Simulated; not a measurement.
# ZnCu2SnS4: convergence and level of theory in optics, part 2 of 2

How far do the settings move the optical read-outs of ZnCu2SnS4?

DFT, PBE, plane-wave PAW, default files, scalar-relativistic, independent-particle optical response without local fields.

So far, electronic dielectric constant ε∞, mean over x, y and z (by symmetry where fewer were run): step 2 (spectrum) 11.1.

### 5. Spin-orbit coupling

Does spin-orbit coupling matter here? It needs spinor wave functions, so it costs several times more.

This step: DFT, PBE, plane-wave PAW, default files, with spin-orbit coupling, independent-particle optical response without local fields.

input.yaml

```yaml
crystal:
  lattice:
    - [-2.7171, 2.7171, 5.4248]
    - [2.7171, -2.7171, 5.4248]
    - [2.7171, 2.7171, -5.4248]
  atoms:
    - { symbol: Sn, position: [0.5, 0.5, 0.0] }
    - { symbol: Zn, position: [0.25, 0.75, 0.5] }
    - { symbol: Cu, position: [0.75, 0.25, 0.5] }
    - { symbol: Cu, position: [0.0, 0.0, 0.0] }
    - { symbol: S, position: [0.62799, 0.62839, 0.5128] }
    - { symbol: S, position: [0.88481, 0.37201, 0.0004] }
    - { symbol: S, position: [0.11559, 0.11519, 0.4872] }
    - { symbol: S, position: [0.37161, 0.88441, 0.9996] }
kpoints:
  mp_grid: { grid: [6, 6, 6] }
scf:
  occupations: { method: gaussian, width: 0.02 }
hamiltonian:
  xc: pbe
  pseudopotentials: { kind: paw_fr }
magnetization:
  noncollinear: true
  spin_orbit: true
output:
  optics:
    e_range: [0, 14]
    de: 0.05
    sigma: 0.15
    nscf_kmesh: { grid: [6, 6, 6] }
    bands: { spectra_wanted_up_to: 14 }
```

On the command line:

```
$ dft run input.yaml --threads 4 --pin off --max-ram 8192MiB --backend cpu --events-out ev --progress --plain --runs-dir out
```

Numbers of over 12 decimals in the logs are rounded to 6 here.

The log of the run:

```text
Engine: dft, aarch64-unknown-linux-gnu
Pseudopotentials: kind: paw_fr
Pseudopotential: Sn, paw_fr, valence charge 14, recommended cutoff 420 eV (normal), Sn.paw#standard-fr
Pseudopotential: Zn, paw_fr, valence charge 12, recommended cutoff 420 eV (normal), Zn.paw#standard-fr
Pseudopotential: Cu, paw_fr, valence charge 19, recommended cutoff 420 eV (normal), Cu.paw#standard-fr
Pseudopotential: S, paw_fr, valence charge 6, recommended cutoff 420 eV (normal), S.paw#standard-fr
Functional definition: PBE
  parameter kappa = 0.804
  parameter beta = 0.066725
  exchange = pbe_x(kappa = kappa, mu = beta*pi^2/3)
  correlation = pbe_c(beta = beta)
non-collinear run that drives no moment, with spin-orbit: no starting moment large enough to seed its density (crystal.atoms[].spin), no starting occupations that ask for one, no magnetisation constraint and no magnetic field, so the semilocal B_xc is pinned to zero
Crystal: 8 atoms, lattice volume = 160.197 Å³
Basis set: ecut = 420 eV, 3083 PW (Γ)
Bands: 106, of which v1, the nominal top of the filled ones, is band 88 counted from 1 (87 counted from 0)
Symmetry: 4 space group operations + 4 with time reversal
Magnetic group: BNS 82.40 (UNI 700), of the structure as read, at distance tolerance 5.4e-5 Å
k-points: 36 of 216 (time reversal used)
Projection manifold: j_resolved (fully-relativistic pseudo-atomic orbitals)
Non-local potential: Sn, projectors of the file, l = 0: 2, l = 1: 4, l = 2: 4, l = 3: 4
Non-local potential: Zn, projectors of the file, l = 0: 2, l = 1: 4, l = 2: 6, l = 3: 2
Non-local potential: Cu, projectors of the file, l = 0: 3, l = 1: 4, l = 2: 6, l = 3: 2
Non-local potential: S, projectors of the file, l = 0: 2, l = 1: 4, l = 2: 4
PAW form: soft (Blöchl's): semilocal exchange-correlation on the pseudo side does not see the compensation charge
PAW one-centre angular grid: Sn, 590 points (default); XC on 64 Gauss nodes
PAW one-centre angular grid: Zn, 590 points (default); XC on 64 Gauss nodes
PAW one-centre angular grid: Cu, 590 points (default); XC on 64 Gauss nodes
PAW one-centre angular grid: S, 110 points (default); XC on 64 Gauss nodes
Initial density: superposition of atomic densities (chi_scale 0.1, normalization cell, long waves kept (reshape's long-wave potential 0.01 eV rms))
Initial wavefunctions: pseudopotential atomic-orbital guess
Functional: x = pbe(κ = 0.804, μ = 0.219515), c = pbe(β = 0.066725)
SCF iter   1: F=—  HF=-26208.821487 eV  |F-HF|=—  |Δ(HF+E_count)|=         —  Δρ=3.71e-2  dr2=1.90e0  dr2_m=0.00e0 (ungated)  ethr=3.10e-3  |M|=0.00e0 ∫|m|=0.00e0 μB  |m|>n=0.0e0 m-floor=0.0e0 τ_xc=0.0e0  β_m=0.30  ⟨swp⟩=7.4  Hψ=18236  notcnv=0  defer=183
preconditioner: auto → Resta (q_TF=auto, 2.469 Å⁻¹)  ε∞=5.7  [insulator: Δε(μ)=0.379 eV  Ē_g=11.463 eV  σ=0.020 eV  W_gap=1.00  n_scr=36 (ndim 8)  ℏωp=24.9 eV  f_vac=0.000  D(μ)=0.00/eV (n_scr^D=0)  ε∞_Penn≈5.7]
[...]
SCF iter   2: F=—  HF=-26208.584276 eV  |F-HF|=—  |Δ(HF+E_count)|=   2.37e-1  Δρ=2.45e-2  dr2=9.15e-1  dr2_m=0.00e0 (ungated)  ethr=2.16e-3  |M|=0.00e0 ∫|m|=0.00e0 μB  |m|>n=0.0e0 m-floor=0.0e0 τ_xc=0.0e0  β_m=0.57  ⟨swp⟩=2.0  Hψ=4618  notcnv=0  defer=420
SCF iter   3: F=—  HF=-26208.504286 eV  |F-HF|=—  |Δ(HF+E_count)|=   8.00e-2  Δρ=2.20e-2  dr2=4.82e-1  dr2_m=0.00e0 (ungated)  ethr=1.04e-3  |M|=0.00e0 ∫|m|=0.00e0 μB  |m|>n=0.0e0 m-floor=0.0e0 τ_xc=0.0e0  β_m=0.48  ⟨swp⟩=2.9  Hψ=5698  notcnv=0  defer=420
SCF iter   4: F=—  HF=-26208.428808 eV  |F-HF|=—  |Δ(HF+E_count)|=   7.55e-2  Δρ=6.63e-3  dr2=5.54e-2  dr2_m=0.00e0 (ungated)  ethr=5.47e-4  |M|=0.00e0 ∫|m|=0.00e0 μB  |m|>n=0.0e0 m-floor=0.0e0 τ_xc=0.0e0  β_m=0.44  ⟨swp⟩=2.1  Hψ=6508  notcnv=0  defer=412
SCF iter   5: F=—  HF=-26208.421999 eV  |F-HF|=—  |Δ(HF+E_count)|=   6.81e-3  Δρ=2.51e-3  dr2=8.82e-3  dr2_m=0.00e0 (ungated)  ethr=6.30e-5  |M|=0.00e0 ∫|m|=0.00e0 μB  |m|>n=0.0e0 m-floor=0.0e0 τ_xc=0.0e0  β_m=0.54  ⟨swp⟩=2.0  Hψ=5512  notcnv=0  defer=412
SCF iter   6: F=—  HF=-26208.426155 eV  |F-HF|=—  |Δ(HF+E_count)|=   4.16e-3  Δρ=1.15e-3  dr2=2.30e-3  dr2_m=0.00e0 (ungated)  ethr=1.00e-5  |M|=0.00e0 ∫|m|=0.00e0 μB  |m|>n=0.0e0 m-floor=0.0e0 τ_xc=0.0e0  β_m=0.71  ⟨swp⟩=2.0  Hψ=5556  notcnv=0  defer=412
SCF iter   7: F=—  HF=-26208.428300 eV  |F-HF|=—  |Δ(HF+E_count)|=   2.15e-3  Δρ=1.64e-3  dr2=2.94e-3  dr2_m=0.00e0 (ungated)  ethr=2.61e-6  |M|=0.00e0 ∫|m|=0.00e0 μB  |m|>n=0.0e0 m-floor=0.0e0 τ_xc=0.0e0  β_m=0.51  ⟨swp⟩=2.0  Hψ=6664  notcnv=0  defer=412
SCF iter   8: F=—  HF=-26208.427841 eV  |F-HF|=—  |Δ(HF+E_count)|=   4.59e-4  Δρ=3.64e-4  dr2=1.90e-4  dr2_m=0.00e0 (ungated)  ethr=2.61e-6  |M|=0.00e0 ∫|m|=0.00e0 μB  |m|>n=0.0e0 m-floor=0.0e0 τ_xc=0.0e0  β_m=0.69  ⟨swp⟩=2.0  Hψ=4650  notcnv=0  defer=412
SCF iter   9: F=—  HF=-26208.427964 eV  |F-HF|=—  |Δ(HF+E_count)|=   1.22e-4  Δρ=2.18e-4  dr2=5.02e-5  dr2_m=0.00e0 (ungated)  ethr=2.16e-7  |M|=0.00e0 ∫|m|=0.00e0 μB  |m|>n=0.0e0 m-floor=0.0e0 τ_xc=0.0e0  β_m=0.85  ⟨swp⟩=2.0  Hψ=5530  notcnv=0  defer=412
[...]
SCF iter  14: F=—  HF=-26208.428018 eV  |F-HF|=—  |Δ(HF+E_count)|=   3.11e-9  Δρ=1.07e-6  dr2=1.30e-9  dr2_m=0.00e0 (ungated)  ethr=1.06e-11  |M|=0.00e0 ∫|m|=0.00e0 μB  |m|>n=0.0e0 m-floor=0.0e0 τ_xc=0.0e0  β_m=0.94  ⟨swp⟩=2.0  Hψ=5430  notcnv=0  defer=412
SCF iter  15: F=—  HF=-26208.428018 eV  |F-HF|=—  |Δ(HF+E_count)|=  7.28e-11  Δρ=2.35e-7  dr2=6.23e-11  dr2_m=0.00e0 (ungated)  ethr=1.48e-12  |M|=0.00e0 ∫|m|=0.00e0 μB  |m|>n=0.0e0 m-floor=0.0e0 τ_xc=0.0e0  β_m=0.97  ⟨swp⟩=2.0  Hψ=4837  notcnv=0  defer=412
SCF iter  16: F=—  HF=-26208.428018 eV  |F-HF|=—  |Δ(HF+E_count)|=  7.28e-12  Δρ=2.00e-7  dr2=4.31e-11  dr2_m=0.00e0 (ungated)  ethr=1.00e-12  |M|=0.00e0 ∫|m|=0.00e0 μB  |m|>n=0.0e0 m-floor=0.0e0 τ_xc=0.0e0  β_m=0.80  ⟨swp⟩=1.0  Hψ=3400  notcnv=0  defer=412
SCF iter  17: F=—  HF=-26208.428018 eV  |F-HF|=—  |Δ(HF+E_count)|=    0.00e0  Δρ=1.40e-7  dr2=2.05e-11  dr2_m=0.00e0 (ungated)  ethr=1.00e-12  |M|=0.00e0 ∫|m|=0.00e0 μB  |m|>n=0.0e0 m-floor=0.0e0 τ_xc=0.0e0  β_m=0.61  ⟨swp⟩=1.2  Hψ=3410  notcnv=0  defer=412
SCF iter  18: F=-26208.428018 eV  HF=-26208.428018 eV  |F-HF|=0.00e0  |Δ(HF+E_count)|=    0.00e0  Δρ=4.72e-8  dr2=2.44e-12  dr2_m=0.00e0 (ungated)  ethr=1.00e-12  |M|=0.00e0 ∫|m|=0.00e0 μB  |m|>n=0.0e0 m-floor=0.0e0 τ_xc=0.0e0  ⟨swp⟩=9.8  Hψ=13021  notcnv=0
SCF 1 converged in 18 iterations: F = -26208.428018 eV  dr2 = 2.44e-12
[...]
NSCF: frozen V_eff on 36 k-points
```

Wall time 14 min (4 threads of Arm Neoverse V2, shared host); peak memory 5 GiB.

Reading the cycles: dr2 is the Hartree energy of the density residual (eV), the measure of convergence; HF is the Harris–Foulkes estimate of the energy, which meets the free energy F at convergence.

The run was cut off at the time limit after its SCF cycle had converged; no result of it is taken.

### 6. Cost and result

Missteps, static runs and runs along another axis are left out of this table.

Times are for 4 threads of Arm Neoverse V2, shared host. The series side by side:

```csv
no.,run,least direct gap on the mesh (eV),"electronic dielectric constant ε∞, mean over x, y and z (by symmetry where fewer were run)","absorption onset, first axis (α over 10⁴ cm⁻¹, or the direct gap if that lies higher) (eV)","main peak of Im epsilon, first axis (eV)",time,memory (GiB)
1,spectrum,0.2916,11.06,0.4745,6.635,3 min,2.4
2,functional LDA,0.1822,12.57,0.3831,6.507,6.1 min,2.5
3,functional r2SCAN,0.6042,8.769,0.7601,7.119,4.8 min,2.8
```

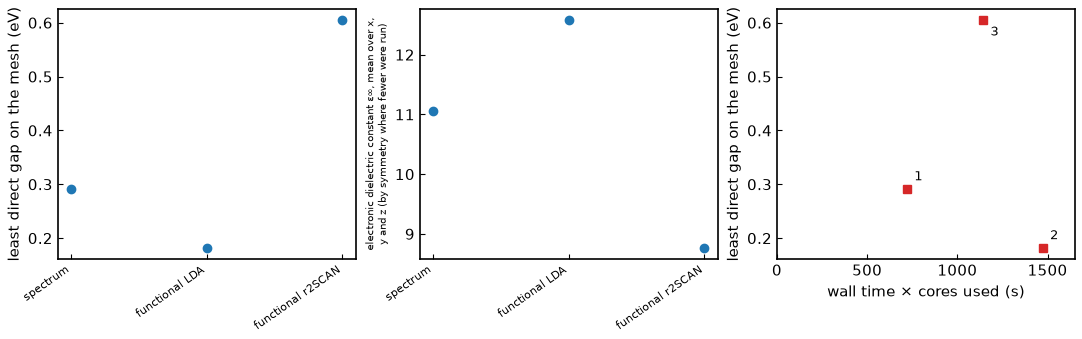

The series as plots; the last panel sets the first result against cost, with the runs numbered as in the table.

### 7. Results

* electronic dielectric constant ε∞, mean over x, y and z (by symmetry where fewer were run) (independent particles): 11.1
* absorption onset, first axis (α over 10⁴ cm⁻¹, or the direct gap if that lies higher): 0.474 eV
* main peak of Im epsilon, first axis: 6.64 eV
* photocurrent from vertical transitions in a film 500 nm thick on a perfect mirror (two passes), AM1.5G, no front reflection, all carriers collected: 65.4 mA/cm²

What this shows: ε∞ moves most in “functional r2SCAN” (-21 %) and “functional LDA” (+14 %). The absorption coefficient passes 10⁴ cm⁻¹ at 0.47 eV, in the infrared, so it absorbs across the visible. Across the runs of step 6 the least direct gap on the mesh runs from 0.182 eV (functional LDA) to 0.604 eV (functional r2SCAN), while the wall time spans a factor of 2.0. Excitons and phonon-assisted transitions are missing, and so are local fields; PBE gaps are as a rule too small, which pulls the onset down and ε∞ up. In the base run ε includes the program's bounded estimate of what the bands above those summed add. Spin-orbit coupling is left out of the base run although heavy atoms are present. Besides steps told in other documents, this task had 1 step that ran out of time; those not told in a step above aren't shown.

[Logs are printed without paths, hosts, clocks, repeated set-up lines and the standing remarks that a program may print on its own settings, such as how far it seeks lower states.]

[Hosts, paths, dates, database ids (printed as entryN), source tags and the programs' standing remarks are cut or masked in the printed files.]
